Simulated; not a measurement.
# How the atoms sit in LaCuSeO

LaCuSeO in the tetragonal space group P4/nmm, a = 3.980 Å and c = 8.535 Å. This is the relaxed structure, by LDA.

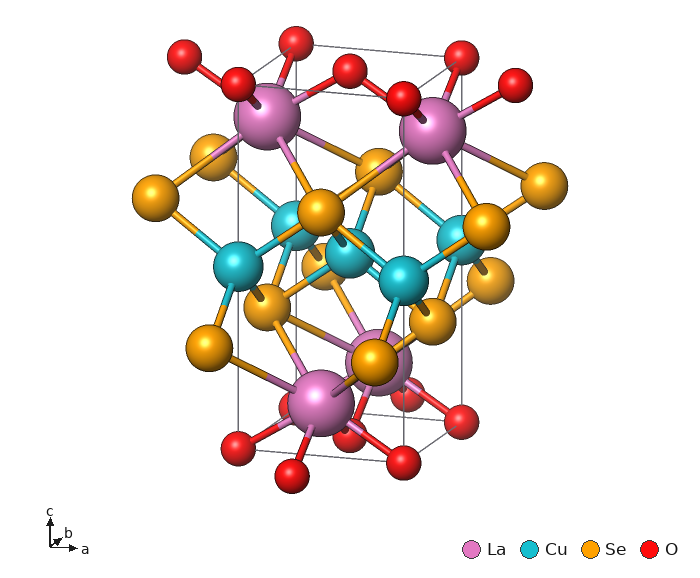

The frame is the conventional cell. Atoms beyond the cell are drawn where they complete the neighbours of those inside.

Around each La lie four O and four Se, at the corners of a distorted square antiprism, four at 2.34 Å and four at 3.24 Å. Each Cu has four Se neighbours, 2.45 Å away, at the corners of a tetrahedron. The CuSe₄ tetrahedra share edges and corners with one another. Each Se is bound to four Cu and four La. Each O is bound to four La. Taken together, the bonds run through the whole crystal in three dimensions.

With 2 formula units in a cell of 135.2 Å³ the density is 7.31 g/cm³.

Cost of the run (cell relaxation, LDA, LaCuSeO, 8 atoms, k-mesh 6×6×4, cutoff 420 eV): 37 s of wall time on 8 threads of Arm Neoverse V1, shared host.
